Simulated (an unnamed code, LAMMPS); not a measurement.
**Charge trapping in a frame of ionic liquid triethylsulfonium triflate from 300 K (180 atoms)**

Aim: add and remove one electron in a frame of ionic liquid triethylsulfonium triflate from 300 K (180 atoms), with atoms held and relaxed, and read trapping energy and localisation.

Main program and level: unnamed code; Kohn-Sham DFT, PBE+D4, PAW (set soft_2), plane waves.

## (1) The structure

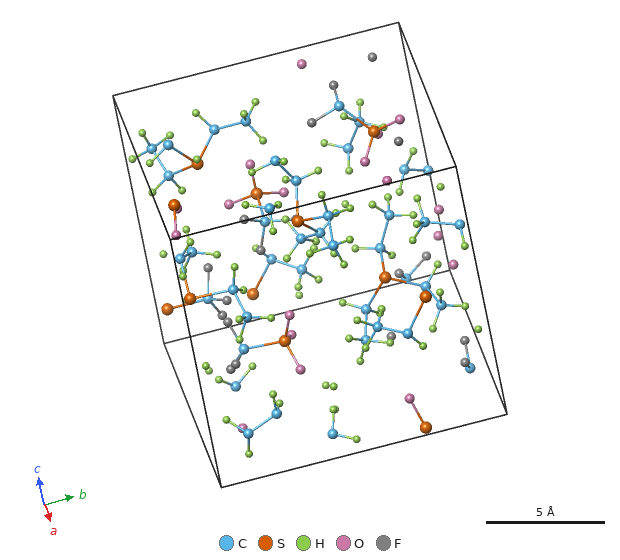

Start, viewed from a free direction; carbon blue, sulfur orange, hydrogen green, oxygen pink, fluorine grey. Bonds to atoms that aren't drawn are left out. Some periodic images of atoms are drawn too.

The cell holds 180 atoms: 42 C, 12 S, 90 H, 18 O and 18 F. Its edges and angles: a = 12.626 Å, b = 12.626 Å, c = 12.626 Å, α = 90.0°, β = 90.0°, γ = 90.0°. 6 triethylsulfonium, 6 triflate placed at random, at 1.33 g/cm³; overlaps pushed apart, then 10 ps at 700 K with MMFF94 bonds, angles, torsions, charges and radii (Halgren, J. Comput. Chem. 17, 490 (1996)) in harmonic and 12-6 forms; charges of ions scaled by 0.8. Snapshot after 30 ps at 300 K and fixed volume.

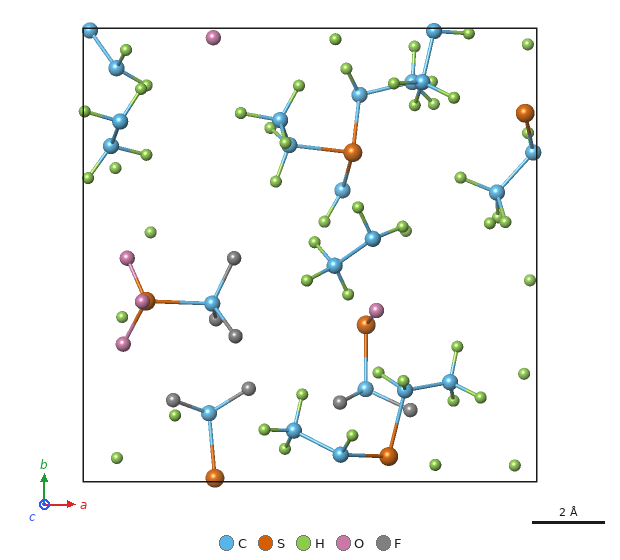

A slice 6 Å thick through the middle of the cell. Bonds to atoms that aren't drawn are left out.

Limits known from the start: The network of contacts between molecules at the start is that of the classical potential that made the cell, and needn't be the one that DFT or experiment would give. Only the Γ point is sampled, in a cell whose shortest periodic width is 13 Å. The liquid is relaxed first, so the results are those of a frozen frame at zero temperature.

## (2) Single point at the start

A single point comes first, to see the forces before anything moves.

input.yaml

```yaml
crystal:
  lattice:
    - [12.62639, 0.0, 0.0]
    - [0.0, 12.62639, 0.0]
    - [0.0, 0.0, 12.62639]
  atoms:
    - { symbol: C, position: [0.42164, 0.17027, 0.02178] }
    - { symbol: C, position: [0.3327, 0.11968, 0.95899] }
    - { symbol: S, position: [0.30682, 0.20651, 0.84261] }
    - { symbol: C, position: [0.20845, 0.29519, 0.89698] }
    - { symbol: C, position: [0.26147, 0.40056, 0.93029] }
    - { symbol: C, position: [0.2203, 0.11042, 0.7725] }
    - { symbol: C, position: [0.11979, 0.08201, 0.83164] }
    - { symbol: H, position: [0.39132, 0.2424, 0.06452] }
    - { symbol: H, position: [0.44701, 0.11656, 0.07966] }
    - { symbol: H, position: [0.48854, 0.19101, 0.9703] }
    - { symbol: H, position: [0.27168, 0.10569, 0.01697] }
    - { symbol: H, position: [0.36081, 0.0432, 0.92472] }
    - { symbol: H, position: [0.13845, 0.30422, 0.84903] }
    - { symbol: H, position: [0.1832, 0.24728, 0.96368] }
    - { symbol: H, position: [0.29357, 0.44133, 0.85902] }
    - { symbol: H, position: [0.31799, 0.39403, 0.99458] }
    - { symbol: H, position: [0.19767, 0.45152, 0.95639] }
    - { symbol: H, position: [0.2025, 0.14649, 0.69222] }
    - { symbol: H, position: [0.27278, 0.03997, 0.75622] }
    - { symbol: H, position: [0.08079, 0.01394, 0.78691] }
    - { symbol: H, position: [0.07112, 0.15613, 0.8354] }
    - { symbol: H, position: [0.13806, 0.05935, 0.91268] }
    - { symbol: C, position: [0.4341, 0.7974, 0.53475] }
    - { symbol: C, position: [0.45427, 0.74235, 0.42963] }
    - { symbol: S, position: [0.59446, 0.72584, 0.39736] }
    - { symbol: C, position: [0.60917, 0.85308, 0.33215] }
    - { symbol: C, position: [0.72577, 0.88128, 0.31652] }
    - { symbol: C, position: [0.57162, 0.64271, 0.28017] }
    - { symbol: C, position: [0.67018, 0.61149, 0.22198] }
    - { symbol: H, position: [0.44597, 0.7472, 0.59885] }
    - { symbol: H, position: [0.47573, 0.87332, 0.53702] }
    - { symbol: H, position: [0.3475, 0.813, 0.5522] }
    [... 142 atom lines left out ...]
    - { symbol: O, position: [0.7114, 0.37072, 0.19868] }
    - { symbol: O, position: [0.52275, 0.38156, 0.22653] }
    - { symbol: C, position: [0.62266, 0.20456, 0.27888] }
    - { symbol: F, position: [0.58479, 0.1507, 0.19184] }
    - { symbol: F, position: [0.56613, 0.17486, 0.36396] }
    - { symbol: F, position: [0.72127, 0.15828, 0.28952] }
kpoints:
  mp_grid: { grid: [1, 1, 1] }
hamiltonian:
  xc: pbe
  dispersion: d4
scf:
  occupations: { method: fixed }
output:
  forces: true
```

Run with:

```sh
dft run input.yaml --threads 4 --pin off --max-ram 8192MiB --backend cpu --events-out ev --progress --plain --runs-dir out
```

Numbers of over 12 decimals in the logs are rounded to 6 here.

The log of the run:

```text
[...]
Pseudopotentials: kind: paw
Pseudopotential: C, paw, valence charge 4, recommended cutoff 420 eV (normal), C.paw
Pseudopotential: S, paw, valence charge 6, recommended cutoff 420 eV (normal), S.paw
Pseudopotential: H, paw, valence charge 1, recommended cutoff 420 eV (normal), H.paw
Pseudopotential: O, paw, valence charge 6, recommended cutoff 420 eV (normal), O.paw
Pseudopotential: F, paw, valence charge 7, recommended cutoff 420 eV (normal), F.paw
[...]
Crystal: 180 atoms, lattice volume = 2012.971 Å³
Basis set: ecut = 420 eV, 39223 PW (Γ), exchange–correlation on 180×180×180 points (8 copies of the dense FFT grid, shifted against one another)
Bands: 462, of which v1, the nominal top of the filled ones, is band 282 counted from 1 (281 counted from 0)
Symmetry: 1 space group operations
Space group: P1 (ITA 1), of the structure as read, at distance tolerance 1.3e-4 Å
k-points: 1
[...]
Initial density: superposition of atomic densities (neutral atoms: chi_scale 0, normalization atom), corrected by the library's trained network
Initial wavefunctions: pseudopotential atomic-orbital guess
[...]
SCF iter   1: F=—  HF=-47555.462569 eV  |F-HF|=—  |Δ(HF+E_count)|=         —  Δρ=5.48e-3  dr2=1.36e0  ethr=1.77e-3  ⟨swp⟩=5.0  Hψ=1525  notcnv=0  defer=178
preconditioner: auto → Resta (q_TF=auto, 2.207 Å⁻¹)  ε∞=2.6  [insulator: Δε(μ)=3.257 eV  Ē_g=15.024 eV  n_scr=364 (ndim 8)  ℏωp=18.8 eV  f_vac=0.242  ε∞_Penn≈2.6]
SCF iter   2: F=—  HF=-47555.034111 eV  |F-HF|=—  |Δ(HF+E_count)|=   4.28e-1  Δρ=2.74e-3  dr2=3.06e-1  ethr=2.42e-4  ⟨swp⟩=2.0  Hψ=529  notcnv=0  defer=178
SCF iter   3: F=—  HF=-47554.969608 eV  |F-HF|=—  |Δ(HF+E_count)|=   6.45e-2  Δρ=1.64e-3  dr2=8.13e-2  ethr=5.43e-5  ⟨swp⟩=3.0  Hψ=551  notcnv=0  defer=84
automatic band count: iteration 3 solves 368 bands in place of 462: the levels show a gap, and the empty bands left out lie too high to hold charge; the band table lists the bands solved (type scf.n_extra_bands for more)
SCF iter   4: F=—  HF=-47554.948590 eV  |F-HF|=—  |Δ(HF+E_count)|=   2.10e-2  Δρ=7.22e-4  dr2=1.35e-2  ethr=1.44e-5  ⟨swp⟩=2.0  Hψ=642  notcnv=0  defer=84
SCF iter   5: F=—  HF=-47554.945309 eV  |F-HF|=—  |Δ(HF+E_count)|=   3.28e-3  Δρ=3.09e-4  dr2=2.12e-3  ethr=2.39e-6  ⟨swp⟩=2.0  Hψ=552  notcnv=0  defer=84
[...]
SCF iter  10: F=—  HF=-47554.944977 eV  |F-HF|=—  |Δ(HF+E_count)|=   1.26e-8  Δρ=2.31e-6  dr2=1.10e-7  ethr=2.08e-10  ⟨swp⟩=2.0  Hψ=568  notcnv=0  defer=80
SCF iter  11: F=-47554.944977 eV  HF=-47554.944977 eV  |F-HF|=6.17e-9  |Δ(HF+E_count)|=   3.25e-8  Δρ=1.12e-6  dr2=2.37e-8  ethr=1.77e-11  ⟨swp⟩=4.0  Hψ=1055  notcnv=0
SCF 1 converged in 11 iterations: F = -47554.944977 eV  dr2 = 2.37e-8
[...]
SCF converged after 11 iterations
Free energy (F): -47554.944977 eV
Harris-Foulkes:  -47554.944977 eV  (|F-HF|=6.17e-9)
Internal energy: -47554.944977 eV  (E = F + TS)
E sigma→0 (E₀):  -47554.944977 eV
Fermi energy:    0.696810 eV
--- Per-component energies (eV) ---
[...]
Σ components = -47554.944977   (vs F -47554.944977, Δ=0.00e0)
--- Forces (eV/Å), atoms counted from 1 ---
  atom   1  C     -0.62539742     1.92093589    -0.86971539
  atom   2  C      1.97637839    -0.03916780    -0.35385365
  atom   3  S     -1.15085683    -1.70968713     0.15241431
  atom   4  C      0.96693493     0.45523023     1.27009588
[...]
atom 180  F     -0.00122080     0.82776171     0.50212565
  max |Σ_I F_I| component: 8.58e-5 eV/Å
```

Wall time 14 s (4 threads of Intel Xeon Platinum 8488C (Sapphire Rapids), shared host); peak memory 2.7 GiB.

Reading the cycles: dr2 is the Hartree energy of the density residual (eV), the measure of convergence; HF is the Harris–Foulkes estimate of the energy, which meets the free energy F at convergence.

The r.m.s. force at the start is 0.87 eV/Å.

## (3) Relaxation

The atoms are relaxed in the fixed cell, aiming at the force tolerance of the input.

input.yaml

```yaml
crystal:
  lattice:
    - [12.62639, 0.0, 0.0]
    - [0.0, 12.62639, 0.0]
    - [0.0, 0.0, 12.62639]
  atoms:
    [... the 180 atom lines of step 2 ...]
kpoints:
  mp_grid: { grid: [1, 1, 1] }
hamiltonian:
  xc: pbe
  dispersion: d4
scf:
  occupations: { method: fixed }
output:
  forces: true
relax:
  f_tol: 0.06
  max_steps: 150
```

The log of the run:

```text
[...]
Crystal: 180 atoms, lattice volume = 2012.971 Å³
Basis set: ecut = 420 eV, 39223 PW (Γ), exchange–correlation on 180×180×180 points (8 copies of the dense FFT grid, shifted against one another)
Bands: 462, of which v1, the nominal top of the filled ones, is band 282 counted from 1 (281 counted from 0)
Symmetry: 1 space group operations
[...]
k-points: 1
[...]
SCF iter   1: F=—  HF=-47555.462569 eV  |F-HF|=—  |Δ(HF+E_count)|=         —  Δρ=5.48e-3  dr2=1.36e0  ethr=1.77e-3  ⟨swp⟩=5.0  Hψ=1525  notcnv=0  defer=178
[...]
SCF iter   7: F=-47554.944968 eV  HF=-47554.944967 eV  |F-HF|=5.56e-7  |Δ(HF+E_count)|=   3.64e-5  Δρ=4.15e-5  dr2=3.76e-5  ethr=1.60e-8  ⟨swp⟩=3.0  Hψ=1240  notcnv=0
SCF 1 converged in 7 iterations: F = -47554.944968 eV  dr2 = 3.76e-5
[...]
relax step   1: F+E_penalty+E_count = -47554.94496762 eV  Δ(F+E_penalty+E_count) = +0.000e0 eV  max|allowed force component| = 3.190e0 eV/Å  Δτ_max = 0.0000 Å  (7 SCF iters, dr2 threshold 9.00e-5 eV, accepted)
[... from here on, the SCF cycles and remarks between the steps are left out ...]
relax step   2: F+E_penalty+E_count = -47561.25370629 eV  Δ(F+E_penalty+E_count) = -6.309e0 eV  max|allowed force component| = 1.639e0 eV/Å  Δτ_max = 0.1983 Å  (7 SCF iters, dr2 threshold 1.00e-4 eV, accepted)
relax step   3: F+E_penalty+E_count = -47562.69930947 eV  Δ(F+E_penalty+E_count) = -1.446e0 eV  max|allowed force component| = 9.503e-1 eV/Å  Δτ_max = 0.1904 Å  (7 SCF iters, dr2 threshold 1.00e-4 eV, accepted)
relax step   4: F+E_penalty+E_count = -47563.16026677 eV  Δ(F+E_penalty+E_count) = -4.610e-1 eV  max|allowed force component| = 7.046e-1 eV/Å  Δτ_max = 0.1940 Å  (7 SCF iters, dr2 threshold 1.00e-4 eV, accepted)
relax step   5: F+E_penalty+E_count = -47563.42153716 eV  Δ(F+E_penalty+E_count) = -2.613e-1 eV  max|allowed force component| = 4.581e-1 eV/Å  Δτ_max = 0.1954 Å  (7 SCF iters, dr2 threshold 1.00e-4 eV, accepted)
relax step   6: F+E_penalty+E_count = -47563.62520061 eV  Δ(F+E_penalty+E_count) = -2.037e-1 eV  max|allowed force component| = 1.842e-1 eV/Å  Δτ_max = 0.1961 Å  (7 SCF iters, dr2 threshold 8.87e-5 eV, accepted)
relax step   7: F+E_penalty+E_count = -47563.78605740 eV  Δ(F+E_penalty+E_count) = -1.609e-1 eV  max|allowed force component| = 2.023e-1 eV/Å  Δτ_max = 0.1926 Å  (8 SCF iters, dr2 threshold 5.48e-6 eV, accepted)
relax step   8: F+E_penalty+E_count = -47563.90985209 eV  Δ(F+E_penalty+E_count) = -1.238e-1 eV  max|allowed force component| = 2.189e-1 eV/Å  Δτ_max = 0.1951 Å  (8 SCF iters, dr2 threshold 6.62e-6 eV, accepted)
relax step   9: F+E_penalty+E_count = -47564.01686363 eV  Δ(F+E_penalty+E_count) = -1.070e-1 eV  max|allowed force component| = 2.360e-1 eV/Å  Δτ_max = 0.1987 Å  (7 SCF iters, dr2 threshold 4.79e-5 eV, accepted)
relax step  10: F+E_penalty+E_count = -47564.11510871 eV  Δ(F+E_penalty+E_count) = -9.825e-2 eV  max|allowed force component| = 2.806e-1 eV/Å  Δτ_max = 0.1986 Å  (7 SCF iters, dr2 threshold 5.57e-5 eV, accepted)
relax step  11: F+E_penalty+E_count = -47564.20376769 eV  Δ(F+E_penalty+E_count) = -8.866e-2 eV  max|allowed force component| = 3.188e-1 eV/Å  Δτ_max = 0.1979 Å  (7 SCF iters, dr2 threshold 7.87e-5 eV, accepted)
relax step  12: F+E_penalty+E_count = -47564.28778564 eV  Δ(F+E_penalty+E_count) = -8.402e-2 eV  max|allowed force component| = 3.422e-1 eV/Å  Δτ_max = 0.1950 Å  (7 SCF iters, dr2 threshold 1.00e-4 eV, accepted)
relax step  13: F+E_penalty+E_count = -47564.36613806 eV  Δ(F+E_penalty+E_count) = -7.835e-2 eV  max|allowed force component| = 3.962e-1 eV/Å  Δτ_max = 0.1950 Å  (7 SCF iters, dr2 threshold 1.00e-4 eV, accepted)
relax step  14: F+E_penalty+E_count = -47564.44007055 eV  Δ(F+E_penalty+E_count) = -7.393e-2 eV  max|allowed force component| = 4.120e-1 eV/Å  Δτ_max = 0.1950 Å  (7 SCF iters, dr2 threshold 1.00e-4 eV, accepted)
relax step  15: F+E_penalty+E_count = -47564.50598329 eV  Δ(F+E_penalty+E_count) = -6.591e-2 eV  max|allowed force component| = 4.300e-1 eV/Å  Δτ_max = 0.1951 Å  (7 SCF iters, dr2 threshold 1.00e-4 eV, accepted)
relax step  16: F+E_penalty+E_count = -47564.56156956 eV  Δ(F+E_penalty+E_count) = -5.559e-2 eV  max|allowed force component| = 5.021e-1 eV/Å  Δτ_max = 0.1951 Å  (7 SCF iters, dr2 threshold 1.00e-4 eV, accepted)
relax step  17: F+E_penalty+E_count = -47564.58918041 eV  Δ(F+E_penalty+E_count) = -2.761e-2 eV  max|allowed force component| = 6.751e-1 eV/Å  Δτ_max = 0.1996 Å  (7 SCF iters, dr2 threshold 1.00e-4 eV, accepted)
relax step  18: F+E_penalty+E_count = -47564.63100357 eV  Δ(F+E_penalty+E_count) = -4.182e-2 eV  max|allowed force component| = 5.804e-1 eV/Å  Δτ_max = 0.1034 Å  (6 SCF iters, dr2 threshold 1.00e-4 eV, accepted)
relax step  19: F+E_penalty+E_count = -47564.69140094 eV  Δ(F+E_penalty+E_count) = -6.040e-2 eV  max|allowed force component| = 4.244e-1 eV/Å  Δτ_max = 0.1593 Å  (7 SCF iters, dr2 threshold 1.00e-4 eV, accepted)
relax step  20: F+E_penalty+E_count = -47564.72726641 eV  Δ(F+E_penalty+E_count) = -3.587e-2 eV  max|allowed force component| = 3.860e-1 eV/Å  Δτ_max = 0.1943 Å  (7 SCF iters, dr2 threshold 9.63e-5 eV, accepted)
relax step  21: F+E_penalty+E_count = -47564.75526525 eV  Δ(F+E_penalty+E_count) = -2.800e-2 eV  max|allowed force component| = 3.295e-1 eV/Å  Δτ_max = 0.0921 Å  (6 SCF iters, dr2 threshold 7.97e-5 eV, accepted)
relax step  22: F+E_penalty+E_count = -47564.79131271 eV  Δ(F+E_penalty+E_count) = -3.605e-2 eV  max|allowed force component| = 2.580e-1 eV/Å  Δτ_max = 0.1252 Å  (7 SCF iters, dr2 threshold 7.91e-5 eV, accepted)
relax step  23: F+E_penalty+E_count = -47564.81440961 eV  Δ(F+E_penalty+E_count) = -2.310e-2 eV  max|allowed force component| = 1.942e-1 eV/Å  Δτ_max = 0.1265 Å  (7 SCF iters, dr2 threshold 4.08e-5 eV, accepted)
relax step  24: F+E_penalty+E_count = -47564.82743765 eV  Δ(F+E_penalty+E_count) = -1.303e-2 eV  max|allowed force component| = 2.360e-1 eV/Å  Δτ_max = 0.1166 Å  (7 SCF iters, dr2 threshold 2.14e-5 eV, accepted)
[...]
relax step  28: F+E_penalty+E_count = -47564.87775696 eV  Δ(F+E_penalty+E_count) = -9.380e-3 eV  max|allowed force component| = 2.057e-1 eV/Å  Δτ_max = 0.0897 Å  (6 SCF iters, dr2 threshold 5.98e-5 eV, accepted)
relax step  29: F+E_penalty+E_count = -47564.89287296 eV  Δ(F+E_penalty+E_count) = -1.512e-2 eV  max|allowed force component| = 1.308e-1 eV/Å  Δτ_max = 0.1381 Å  (7 SCF iters, dr2 threshold 2.99e-5 eV, accepted)
relax step  30: F+E_penalty+E_count = -47564.90500429 eV  Δ(F+E_penalty+E_count) = -1.213e-2 eV  max|allowed force component| = 1.073e-1 eV/Å  Δτ_max = 0.1967 Å  (8 SCF iters, dr2 threshold 6.92e-6 eV, accepted)
relax step  31: F+E_penalty+E_count = -47564.90984560 eV  Δ(F+E_penalty+E_count) = -4.841e-3 eV  max|allowed force component| = 1.218e-1 eV/Å  Δτ_max = 0.1645 Å  (8 SCF iters, dr2 threshold 4.66e-6 eV, accepted)
relax step  32: F+E_penalty+E_count = -47564.91622310 eV  Δ(F+E_penalty+E_count) = -6.378e-3 eV  max|allowed force component| = 9.264e-2 eV/Å  Δτ_max = 0.0542 Å  (7 SCF iters, dr2 threshold 9.98e-6 eV, accepted)
relax step  33: F+E_penalty+E_count = -47564.92277549 eV  Δ(F+E_penalty+E_count) = -6.552e-3 eV  max|allowed force component| = 7.664e-2 eV/Å  Δτ_max = 0.1119 Å  (7 SCF iters, dr2 threshold 4.97e-6 eV, accepted)
relax step  34: F+E_penalty+E_count = -47564.92806327 eV  Δ(F+E_penalty+E_count) = -5.288e-3 eV  max|allowed force component| = 7.323e-2 eV/Å  Δτ_max = 0.1944 Å  (10 SCF iters, accepted)
relax step  35: F+E_penalty+E_count = -47564.93122067 eV  Δ(F+E_penalty+E_count) = -3.157e-3 eV  max|allowed force component| = 8.795e-2 eV/Å  Δτ_max = 0.1110 Å  (7 SCF iters, dr2 threshold 3.67e-6 eV, accepted)
relax step  36: F+E_penalty+E_count = -47564.93384243 eV  Δ(F+E_penalty+E_count) = -2.622e-3 eV  max|allowed force component| = 7.199e-2 eV/Å  Δτ_max = 0.0787 Å  (7 SCF iters, dr2 threshold 7.06e-6 eV, accepted)
relax step  37: F+E_penalty+E_count = -47564.93599187 eV  Δ(F+E_penalty+E_count) = -2.149e-3 eV  max|allowed force component| = 3.910e-2 eV/Å  Δτ_max = 0.0683 Å  (9 SCF iters, accepted)
SCF converged after 9 iterations
Free energy (F): -47564.935992 eV
[...]
Internal energy: -47564.935992 eV  (E = F + TS)
E sigma→0 (E₀):  -47564.935992 eV
Fermi energy:    -0.083992 eV
[...]
--- Forces (eV/Å), atoms counted from 1 ---
  atom   1  C     -0.00799883    -0.01219434    -0.01236462
  atom   2  C      0.00467753    -0.00146182     0.00591199
  atom   3  S      0.01622846     0.00444475     0.00977124
  atom   4  C     -0.01777044     0.01999271    -0.00050540
  atom   5  C     -0.00303655    -0.00603769    -0.00074574
  atom   6  C     -0.01348630    -0.02227038    -0.01983449
  atom   7  C     -0.00677988    -0.00035855     0.00102684
  atom   8  H      0.00469704    -0.00236653    -0.00014226
  atom   9  H      0.00095163     0.00146809     0.00096124
  atom  10  H      0.00051032     0.00227863     0.00260521
  atom  11  H      0.00423559     0.00371548     0.00123695
  atom  12  H     -0.00093700     0.00808845    -0.00212081
  atom  13  H      0.00458748     0.00093646     0.00275975
  atom  14  H      0.00376613    -0.00114966     0.00000710
[...]
atom 179  F      0.01285272     0.00072727    -0.00933781
  atom 180  F     -0.01428033     0.01680528    -0.00268305
  max |Σ_I F_I| component: 7.29e-5 eV/Å
--- Relaxed structure (37 steps of the walk, 37 accepted, 0 SCFs on fresh bases) ---
  F+E_penalty+E_count = -47564.93599187 eV   max|allowed force component| = 3.910e-2 eV/Å
  atoms:
    - { symbol: C, position: [0.405158, 0.235151, 0.065337] }
    - { symbol: C, position: [0.351752, 0.155778, 0.992382] }
    - { symbol: S, position: [0.320686, 0.212150, 0.863343] }
    - { symbol: C, position: [0.218793, 0.310942, 0.890689] }
[...]
- { symbol: F, position: [0.679176, 0.231782, 0.347664] }
```

Wall time 7.2 min (4 threads); peak memory 2.6 GiB.

The relaxation converged after 37 steps, 9.99 eV below its start, with a largest force component of 0.039 eV/Å.

(Continued in part 2 of 4.)

[Logs are printed without paths, hosts, clocks, repeated set-up lines and the standing remarks that a program may print on its own settings, such as how far it seeks lower states.]

[Hosts, paths, dates, database ids (printed as entryN), source tags and the programs' standing remarks are cut or masked in the printed files.]

[The MMFF94 radii named for the starting cell were scaled by 0.96; in molecules described by MMFF94, hydrogen bound to N, O or S took a small fixed 12-6 site in their place.]
